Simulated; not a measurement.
# Phonon calculation, with input and output: MgTe

MgTe (4 atoms in the cell), computed with DFT, PBEsol, PAW with the program's default frozen-core files, scalar-relativistic; harmonic phonons by finite displacements, no spin polarisation.

The structure derives from an entry of the Crystallography Open Database. It belongs to a series of runs on one base structure; here: zone-centre phonons by PAW under -2 GPa.

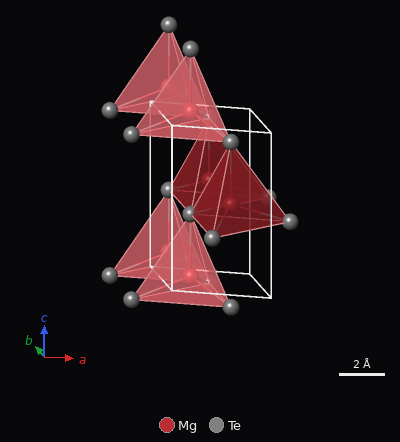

*The input geometry (polyhedral view of the cell of the calculation, repeated 1 × 2 × 1, seen slightly off an axis; polyhedra are completed across the faces of the cell).*

Input
```yaml
crystal:
  lattice:
    - [4.66040425323, 0.0, 0.0]
    - [-2.33020212661, 4.0360284752, 0.0]
    - [0.0, 0.0, 7.57303271318]
  atoms:
    - { symbol: Mg, position: [0.333333333333, 0.666666666667, 0.004098636353] }
    - { symbol: Mg, position: [0.666666666667, 0.333333333333, 0.504098636353] }
    - { symbol: Te, position: [0.333333333333, 0.666666666667, 0.380901363647] }
    - { symbol: Te, position: [0.666666666667, 0.333333333333, 0.880901363647] }
kpoints:
  mp_grid: { grid: [6, 6, 4] }
scf:
  occupations: { method: fixed }
hamiltonian:
  xc: pbesol
  pseudopotentials: { kind: paw }
phonons:
  supercell: [1, 1, 1]
```

Command:
```bash
dft run input.yaml --threads 1 --pin off --max-ram 3072MiB --backend cpu --events-out ev --progress --plain --runs-dir out
```

Output
```
Engine: dft, x86_64-unknown-linux-gnu
Pseudopotentials: kind: paw
Pseudopotential: Mg, paw, valence charge 10, recommended cutoff 420 eV (normal), Mg.paw
Pseudopotential: Te, paw, valence charge 16, recommended cutoff 420 eV (normal), Te.paw
Functional definition: PBEsol
  exchange = pbesol_x
  correlation = pbesol_c
Crystal: 4 atoms, lattice volume = 142.445 Å³
Basis set: ecut = 420 eV, 2779 PW (Γ), exchange–correlation on 64×64×108 points (8 copies of the dense FFT grid, shifted against one another)
Bands: 32, of which v1, the nominal top of the filled ones, is band 26 counted from 1 (25 counted from 0)
Symmetry: 12 space group operations
k-points: 21 of 144 (time reversal used)
Non-local potential: Mg, projectors of the file, l = 0: 3, l = 1: 2, l = 2: 1
Non-local potential: Te, projectors of the file, l = 0: 2, l = 1: 2, l = 2: 2, l = 3: 2
PAW form: soft (Blöchl's): semilocal exchange-correlation on the pseudo side does not see the compensation charge
PAW frozen core: Mg, regenerated for the run's functional, and the local potential with it (the file was generated under x = pbe(κ = 0.804, μ = 0.2195149727645171), c = pbe(β = 0.06672455060314922))
PAW frozen core: Te, regenerated for the run's functional, and the local potential with it (the file was generated under x = pbe(κ = 0.804, μ = 0.2195149727645171), c = pbe(β = 0.06672455060314922))
PAW one-centre angular grid: Mg, 110 points (default); XC on 64 Gauss nodes
PAW one-centre angular grid: Te, 590 points (default); XC on 64 Gauss nodes
Initial density: superposition of atomic densities (neutral atoms: chi_scale 0, normalization atom), corrected by the library's trained network
Initial wavefunctions: pseudopotential atomic-orbital guess
Functional: x = pbesol(κ = 0.804, μ = 0.12345679012345678), c = pbesol(β = 0.046)
SCF iter   1: F=—  HF=-17630.376260 eV  |F-HF|=—  |Δ(HF+E_count)|=         —  Δρ=2.06e-3  dr2=7.72e-3  ethr=1.77e-3  ⟨swp⟩=5.0  Hψ=2588  notcnv=0  defer=80
preconditioner: auto → Resta (q_TF=auto, 2.306 Å⁻¹)  ε∞=3.2  [insulator: Δε(μ)=2.105 eV  Ē_g=8.315 eV  n_scr=34 (ndim 8)  ℏωp=12.4 eV  f_vac=0.125  ε∞_Penn≈3.2]
SCF iter   2: F=—  HF=-17630.372838 eV  |F-HF|=—  |Δ(HF+E_count)|=   3.42e-3  Δρ=1.03e-3  dr2=2.25e-3  ethr=1.49e-5  ⟨swp⟩=2.6  Hψ=1351  notcnv=0  defer=82
SCF iter   3: F=—  HF=-17630.372657 eV  |F-HF|=—  |Δ(HF+E_count)|=   1.81e-4  Δρ=2.43e-4  dr2=1.39e-4  ethr=4.33e-6  ⟨swp⟩=3.0  Hψ=1225  notcnv=0  defer=82
SCF iter   4: F=—  HF=-17630.372727 eV  |F-HF|=—  |Δ(HF+E_count)|=   7.03e-5  Δρ=8.31e-5  dr2=1.51e-5  ethr=2.68e-7  ⟨swp⟩=2.0  Hψ=1014  notcnv=0  defer=82
SCF iter   5: F=—  HF=-17630.372713 eV  |F-HF|=—  |Δ(HF+E_count)|=   1.37e-5  Δρ=2.75e-5  dr2=1.36e-6  ethr=2.91e-8  ⟨swp⟩=2.0  Hψ=1140  notcnv=0  defer=43
SCF iter   6: F=—  HF=-17630.372715 eV  |F-HF|=—  |Δ(HF+E_count)|=   1.91e-6  Δρ=7.31e-6  dr2=9.95e-8  ethr=2.61e-9  ⟨swp⟩=2.5  Hψ=971  notcnv=0  defer=39
SCF iter   7: F=—  HF=-17630.372715 eV  |F-HF|=—  |Δ(HF+E_count)|=   2.24e-7  Δρ=2.07e-6  dr2=9.28e-9  ethr=1.91e-10  ⟨swp⟩=2.4  Hψ=1078  notcnv=0  defer=39
SCF iter   8: F=—  HF=-17630.372715 eV  |F-HF|=—  |Δ(HF+E_count)|=   2.80e-8  Δρ=6.04e-7  dr2=7.11e-10  ethr=1.79e-11  ⟨swp⟩=2.0  Hψ=1085  notcnv=0  defer=39
SCF iter   9: F=-17630.372715 eV  HF=-17630.372715 eV  |F-HF|=3.64e-12  |Δ(HF+E_count)|=  9.86e-10  Δρ=1.38e-7  dr2=2.91e-11  ethr=1.00e-12  ⟨swp⟩=11.4  Hψ=4355  notcnv=0
SCF 1 converged in 9 iterations: F = -17630.372715 eV  dr2 = 2.91e-11
  greatest PAW one-centre occupation: 1.000 electrons in one spin orbital (limit 2), on the Mg atom at site 1 (counted from 0), in its partial waves of l = 0
Symmetry: 2 space group operations
k-points: 47 of 144 (time reversal used)
Initial density: handed on by an earlier stage of this run
Initial wavefunctions: those handed on with the density
iter 1 solved again at ethr=6.14e-9 eV; its pass at ethr=3.10e-3 eV (dr2=3.19e-6 eV) is discarded
SCF iter   1: F=—  HF=-17630.372716 eV  |F-HF|=—  |Δ(HF+E_count)|=         —  Δρ=8.84e-5  dr2=7.49e-6  ethr=6.14e-9  ⟨swp⟩=3.0  Hψ=6287  notcnv=0  defer=79
eigensolver tolerance schedule calibrated: the retry pair's looser diagonalisation under-reported the residual by θ = 0.57 (0.10/decade); ethr = c·dr2/N_el runs at the constant in force after the calibration composes with the one it found (an armed cap, an earlier calibration), c = 9.9e-2
preconditioner: auto → Resta (q_TF=auto, 2.306 Å⁻¹)  ε∞=3.2  [insulator: Δε(μ)=2.112 eV  Ē_g=8.328 eV  n_scr=34 (ndim 8)  ℏωp=12.4 eV  f_vac=0.113  ε∞_Penn≈3.2]
SCF iter   2: F=—  HF=-17630.372704 eV  |F-HF|=—  |Δ(HF+E_count)|=   1.19e-5  Δρ=4.53e-5  dr2=1.78e-6  ethr=6.14e-9  ⟨swp⟩=2.0  Hψ=2412  notcnv=0  defer=78
SCF iter   3: F=—  HF=-17630.372704 eV  |F-HF|=—  |Δ(HF+E_count)|=   8.47e-8  Δρ=5.74e-6  dr2=6.30e-8  ethr=3.38e-9  ⟨swp⟩=2.0  Hψ=2578  notcnv=0  defer=78
SCF iter   4: F=—  HF=-17630.372704 eV  |F-HF|=—  |Δ(HF+E_count)|=   2.26e-8  Δρ=1.91e-6  dr2=1.17e-8  ethr=1.20e-10  ⟨swp⟩=2.0  Hψ=2319  notcnv=0  defer=78
SCF iter   5: F=—  HF=-17630.372704 eV  |F-HF|=—  |Δ(HF+E_count)|=   3.15e-9  Δρ=5.28e-7  dr2=6.36e-10  ethr=2.22e-11  ⟨swp⟩=2.5  Hψ=2149  notcnv=0  defer=78
SCF iter   6: F=—  HF=-17630.372704 eV  |F-HF|=—  |Δ(HF+E_count)|=  2.84e-10  Δρ=1.69e-7  dr2=5.05e-11  ethr=1.21e-12  ⟨swp⟩=2.0  Hψ=2402  notcnv=0  defer=78
SCF iter   7: F=-17630.372704 eV  HF=-17630.372704 eV  |F-HF|=7.28e-12  |Δ(HF+E_count)|=  3.64e-11  Δρ=4.80e-8  dr2=4.95e-12  ethr=1.00e-12  ⟨swp⟩=6.9  Hψ=6830  notcnv=0
SCF 2 converged in 7 iterations: F = -17630.372704 eV  dr2 = 4.95e-12
  greatest PAW one-centre occupation: 1.000 electrons in one spin orbital (limit 2), on the Mg atom at site 0 (counted from 0), in its partial waves of l = 0
iter 1 solved again at ethr=5.46e-12 eV; its pass at ethr=3.10e-3 eV (dr2=2.84e-9 eV) is discarded
SCF iter   1: F=—  HF=-17630.372714 eV  |F-HF|=—  |Δ(HF+E_count)|=         —  Δρ=1.31e-6  dr2=1.26e-9  ethr=5.46e-12  ⟨swp⟩=3.0  Hψ=6222  notcnv=0  defer=78
preconditioner: auto → Resta (q_TF=auto, 2.306 Å⁻¹)  ε∞=3.2  [insulator: Δε(μ)=2.110 eV  Ē_g=8.327 eV  n_scr=34 (ndim 8)  ℏωp=12.4 eV  f_vac=0.113  ε∞_Penn≈3.2]
SCF iter   2: F=—  HF=-17630.372704 eV  |F-HF|=—  |Δ(HF+E_count)|=   1.05e-5  Δρ=5.72e-7  dr2=3.05e-10  ethr=2.42e-12  ⟨swp⟩=3.0  Hψ=3735  notcnv=0  defer=78
SCF iter   3: F=—  HF=-17630.372704 eV  |F-HF|=—  |Δ(HF+E_count)|=  1.46e-11  Δρ=3.83e-7  dr2=1.36e-10  ethr=1.00e-12  ⟨swp⟩=1.0  Hψ=1425  notcnv=0  defer=78
SCF iter   4: F=-17630.372704 eV  HF=-17630.372704 eV  |F-HF|=1.09e-11  |Δ(HF+E_count)|=  5.82e-11  Δρ=4.80e-8  dr2=4.42e-12  ethr=1.00e-12  ⟨swp⟩=5.8  Hψ=7540  notcnv=0
SCF 3 converged in 4 iterations: F = -17630.372704 eV  dr2 = 4.42e-12
iter 1 solved again at ethr=1.28e-8 eV; its pass at ethr=3.10e-3 eV (dr2=6.65e-6 eV) is discarded
SCF iter   1: F=—  HF=-17630.372717 eV  |F-HF|=—  |Δ(HF+E_count)|=         —  Δρ=6.43e-5  dr2=4.65e-6  ethr=1.28e-8  ⟨swp⟩=3.0  Hψ=6622  notcnv=0  defer=117
preconditioner: auto → Resta (q_TF=auto, 2.306 Å⁻¹)  ε∞=3.2  [insulator: Δε(μ)=2.110 eV  Ē_g=8.328 eV  n_scr=34 (ndim 8)  ℏωp=12.4 eV  f_vac=0.113  ε∞_Penn≈3.2]
SCF iter   2: F=—  HF=-17630.372703 eV  |F-HF|=—  |Δ(HF+E_count)|=   1.45e-5  Δρ=3.56e-5  dr2=1.54e-6  ethr=8.94e-9  ⟨swp⟩=1.0  Hψ=1426  notcnv=0  defer=78
SCF iter   3: F=—  HF=-17630.372703 eV  |F-HF|=—  |Δ(HF+E_count)|=   1.89e-7  Δρ=4.52e-6  dr2=3.01e-8  ethr=2.97e-9  ⟨swp⟩=2.0  Hψ=2233  notcnv=0  defer=78
SCF iter   4: F=—  HF=-17630.372703 eV  |F-HF|=—  |Δ(HF+E_count)|=   3.15e-9  Δρ=1.66e-6  dr2=3.66e-9  ethr=5.79e-11  ⟨swp⟩=2.0  Hψ=2272  notcnv=0  defer=78
SCF iter   5: F=—  HF=-17630.372703 eV  |F-HF|=—  |Δ(HF+E_count)|=  3.78e-10  Δρ=3.98e-7  dr2=2.67e-10  ethr=7.04e-12  ⟨swp⟩=2.0  Hψ=2551  notcnv=0  defer=78
SCF iter   6: F=—  HF=-17630.372703 eV  |F-HF|=—  |Δ(HF+E_count)|=  1.60e-10  Δρ=1.16e-7  dr2=3.43e-11  ethr=1.00e-12  ⟨swp⟩=2.0  Hψ=2495  notcnv=0  defer=78
SCF iter   7: F=-17630.372703 eV  HF=-17630.372703 eV  |F-HF|=3.64e-12  |Δ(HF+E_count)|=  2.55e-11  Δρ=3.06e-8  dr2=1.88e-12  ethr=1.00e-12  ⟨swp⟩=6.4  Hψ=6623  notcnv=0
SCF 4 converged in 7 iterations: F = -17630.372703 eV  dr2 = 1.88e-12
iter 1 solved again at ethr=2.74e-12 eV; its pass at ethr=3.10e-3 eV (dr2=1.42e-9 eV) is discarded
SCF iter   1: F=—  HF=-17630.372714 eV  |F-HF|=—  |Δ(HF+E_count)|=         —  Δρ=1.04e-6  dr2=9.89e-10  ethr=2.74e-12  ⟨swp⟩=4.3  Hψ=7008  notcnv=0  defer=79
preconditioner: auto → Resta (q_TF=auto, 2.306 Å⁻¹)  ε∞=3.2  [insulator: Δε(μ)=2.112 eV  Ē_g=8.327 eV  n_scr=34 (ndim 8)  ℏωp=12.4 eV  f_vac=0.113  ε∞_Penn≈3.2]
SCF iter   2: F=—  HF=-17630.372704 eV  |F-HF|=—  |Δ(HF+E_count)|=   1.04e-5  Δρ=5.49e-7  dr2=3.10e-10  ethr=1.90e-12  ⟨swp⟩=3.0  Hψ=3736  notcnv=0  defer=79
SCF iter   3: F=—  HF=-17630.372704 eV  |F-HF|=—  |Δ(HF+E_count)|=  2.91e-11  Δρ=3.67e-7  dr2=1.44e-10  ethr=1.00e-12  ⟨swp⟩=1.0  Hψ=1426  notcnv=0  defer=79
SCF iter   4: F=-17630.372704 eV  HF=-17630.372704 eV  |F-HF|=7.28e-12  |Δ(HF+E_count)|=  1.82e-11  Δρ=5.75e-8  dr2=5.78e-12  ethr=1.00e-12  ⟨swp⟩=5.3  Hψ=7846  notcnv=0
SCF 5 converged in 4 iterations: F = -17630.372704 eV  dr2 = 5.78e-12
SCF converged after 9 iterations
Free energy (F): -17630.372715 eV
Harris-Foulkes:  -17630.372715 eV  (|F-HF|=3.64e-12)
Internal energy: -17630.372715 eV  (E = F + TS)
E sigma→0 (E₀):  -17630.372715 eV
Fermi energy:    3.740271 eV
--- Per-component energies (eV) ---
  E_band       = -1362.924390
  E_kinetic    = 511.542190
  E_local      = -6759.031179  (includes V_loc(G=0)·N_el)
  E_nonlocal   = -422.247843
  E_hartree    = 3203.179228
  E_xc         = -302.780265
  E_vxc        = -281.096945  (∫ρ·V_xc dr)
  E_paw        = -9734.229983  (= ΣΔE_a)
  E_vpaw       = -818.448669  (= ΣTr[D̂ρ^β])
  E_aug_tail   = -0.000378  (compensation charges beyond the density's cutoff)
  E_ewald      = -4127.671840
  E_core_change = 0.867355  (= ΣΔE_core)
  E_smearing   = -0.000000  (= −TS)
  E_closure    = -0.000000  (closes the sum)
  Σ components = -17630.372715   (vs F -17630.372715, Δ=0.00e0)
--- Forces (eV/Å), atoms counted from 1 ---
  atom   1  Mg    -0.00000000    -0.00000000     0.00029607
  atom   2  Mg     0.00000000     0.00000000     0.00029607
  atom   3  Te     0.00000000     0.00000000    -0.00029373
  atom   4  Te    -0.00000000    -0.00000000    -0.00029373
  max |Σ_I F_I| component: 4.68e-6 eV/Å
--- Band table (eV; the first three rows and the last of 21) ---
  k-point 0: bands = ["-71.1249", "-71.1249", "-38.0661", "-38.0659", "-38.0650", "-38.0650", "-38.0650", "-38.0650", "-31.2974", "-31.2972", "-31.2972", "-31.2972", "-31.2972", "-31.2972", "-31.2904", "-31.2904", "-31.2901", "-31.2901", "-6.3414", "-5.8125", "0.6736", "3.2726", "3.2726", "3.7236", "3.7236", "3.7403", "5.8516", "6.5245", "8.9220", "8.9220", "9.2867", "9.8598"]
  k-point 1: bands = ["-71.1249", "-71.1249", "-38.0660", "-38.0660", "-38.0650", "-38.0650", "-38.0650", "-38.0650", "-31.2973", "-31.2972", "-31.2972", "-31.2972", "-31.2972", "-31.2972", "-31.2903", "-31.2903", "-31.2901", "-31.2901", "-6.2733", "-5.9011", "0.9848", "2.9648", "3.3330", "3.3330", "3.6512", "3.6512", "6.5537", "6.6662", "8.9589", "8.9589", "9.0200", "9.5876"]
  k-point 2: bands = ["-71.1249", "-71.1249", "-38.0660", "-38.0660", "-38.0650", "-38.0650", "-38.0650", "-38.0650", "-31.2973", "-31.2973", "-31.2972", "-31.2972", "-31.2972", "-31.2972", "-31.2902", "-31.2902", "-31.2902", "-31.2902", "-6.0972", "-6.0972", "1.8259", "1.8259", "3.4862", "3.4862", "3.4862", "3.4862", "6.9394", "6.9394", "9.1764", "9.1764", "9.1764", "9.1764"]
  k-point 20: bands = ["-71.1249", "-71.1249", "-38.0660", "-38.0660", "-38.0651", "-38.0651", "-38.0651", "-38.0651", "-31.2974", "-31.2974", "-31.2971", "-31.2971", "-31.2969", "-31.2969", "-31.2902", "-31.2902", "-31.2901", "-31.2901", "-5.6898", "-5.6898", "0.9367", "0.9367", "1.9392", "1.9392", "3.1567", "3.1567", "7.4930", "7.4930", "8.7651", "8.7651", "10.0239", "10.0239"]
--- Phonons: 4 displaced members + reference (amplitude 0.0025 Å, Σ member SCF iterations 22) ---
  symmetry images taken by strict's conditions (phonons.symmetry_images: auto; settled by no image being taken that strict refuses)
  ASR residual: 3.267e-4 → 0.000e0 eV/Å²; symmetrization residual: 1.649e-4 eV/Å²
  largest component of a force at the reference: 3.0e-4 eV/Å
  ASR residual per site (eV/Å²): 3.27e-4 3.27e-4 9.63e-5 9.63e-5
  Γ frequencies (cm⁻¹): 0.00 0.00 0.00 41.63 41.63 108.32 208.55 208.55 210.20 215.92 215.92 240.39
  density of states and harmonic sums: on the 15×15×8 q-mesh, interpolated from the force constants of a 1×1×1 supercell (no non-analytic term)
  largest difference from the sums on the solved wave vectors: F 5.51e-1 eV, S 8.09e-4 and C_V 2.58e-4 eV/K
  zero-point energy: 0.105157 eV/cell   skipped modes (ω ≤ 0): 3   left out of the sums: 1.39e-4 of the cell's modes: C_V's classical limit lies that fraction below 3 k_B per atom; for a crystal, a wire or a layer, F and S can be off by more, and a phonons.interpolated_qmesh denser along its periods is the remedy for the sampling
```

Summary

- outcome: converged
- space group (tolerance 0.01 Å): P6₃mc (186)
- electrons treated: 52
- free energy: −17630.3727 eV
- Fermi energy: 3.740 eV
- gap on the k-point mesh: 2.11 eV
- largest force (length of the vector): under 0.001 eV/Å
- hardware: 1 thread of Intel Xeon (Granite Rapids), 64 GiB of memory available, shared host
- wall time: 32 s
- peak memory: 0.53 GiB
